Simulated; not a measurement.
# A wrong correction and its price: Li_i in Li₂ZnCl₄

A Li interstitial, placed in a void with 6 neighbours (Li_i) in Li₂ZnCl₄ (Fd3̄m), in a supercell of 56 atoms. The energies are PBEsol results of an electronic-structure code. The same total energies are turned into formation energies twice: with the image charges screened by the host's static dielectric constant, and with no image correction.

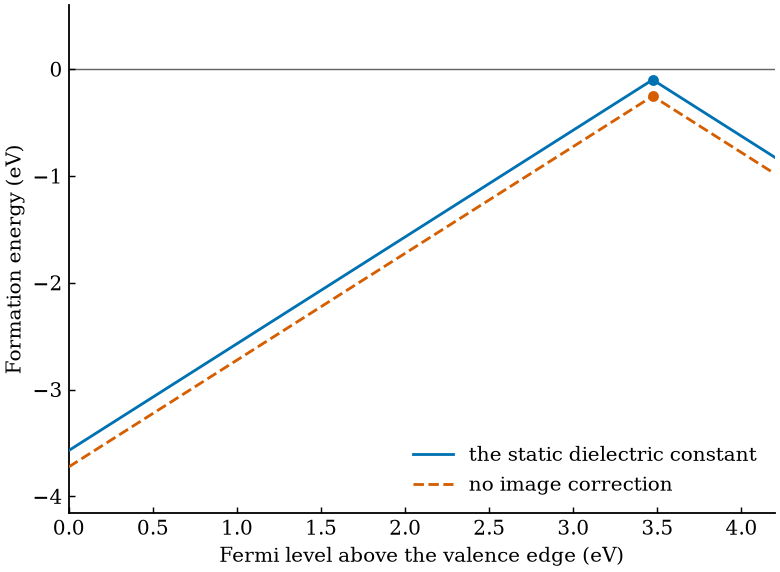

| charge state | static dielectric constant (eV) | no image correction (eV) | difference (eV) |
| --- | --- | --- | --- |
| +1 | −3.57 | −3.72 | −0.15 |
| 0 | 0.54 | 0.54 | 0.00 |
| −1 | 3.37 | 3.22 | −0.15 |

A very large dielectric constant was given, which removes the image correction; the state −1 shifts down by 0.15 eV, while the neutral one stays. ε(+1/−1) moves from 3.47 to 3.47 eV above the valence edge. Energies are for the Fermi level at the valence edge, with pure elements as references.

Values given without a source come from calculations.

Measured cost of this study's runs, whether or not they are used above, all on 4 threads of Arm Neoverse V1, shared host:

| run | level | formula | atoms | charge | k-mesh | cutoff | runs | wall time |
| --- | --- | --- | --- | --- | --- | --- | --- | --- |
| relaxation of atoms | PBEsol | Li17Zn8Cl32 | 57 | -1 | 1×1×1 | 420 eV | 1 | 4 min |
| relaxation of atoms | PBEsol, spin-polarised | Li17Zn8Cl32 | 57 | 0 | 1×1×1 | 420 eV | 1 | 3.8 min |
| relaxation of atoms | PBEsol | Li17Zn8Cl32 | 57 | +1 | 1×1×1 | 420 eV | 1 | 73 s |
| relaxation of atoms | PBEsol | Li2ZnCl4 | 56 | 0 | 1×1×1 | 420 eV | 1 | 15 s |
| SCF and bands | PBEsol | Li2ZnCl4 | 14 | 0 | 5×5×5 | 420 eV | 2 | 14 s each |
| SCF, from a saved state | PBEsol | Li17Zn8Cl32 | 57 | -1 | 2×2×2 | 420 eV | 1 | 83 s |
| SCF, from a saved state | PBEsol, spin-polarised | Li17Zn8Cl32 | 57 | 0 | 2×2×2 | 420 eV | 2 | 3.1 to 3.2 min each |
| SCF and fields at the nuclei, from a saved state | PBEsol, spin-polarised | Li17Zn8Cl32 | 57 | 0 | 2×2×2 | 420 eV | 1 | 3.1 min |
| SCF, from a saved state | PBEsol | Li17Zn8Cl32 | 57 | +1 | 2×2×2 | 420 eV | 1 | 81 s |
| SCF | PBEsol | Li2ZnCl4 | 56 | 0 | 2×2×2 | 420 eV | 1 | 13 s |
| place-levels (post-processing) | PBEsol | Li17Zn8Cl32 | 57 | 0 | – | – | 1 | 0.37 s |
| place-levels (post-processing) (altered settings) | PBEsol | Li17Zn8Cl32 | 57 | 0 | – | – | 1 | 0.36 s |

Each time is that of one step. Some steps read the files of earlier runs, which need not all be listed here.
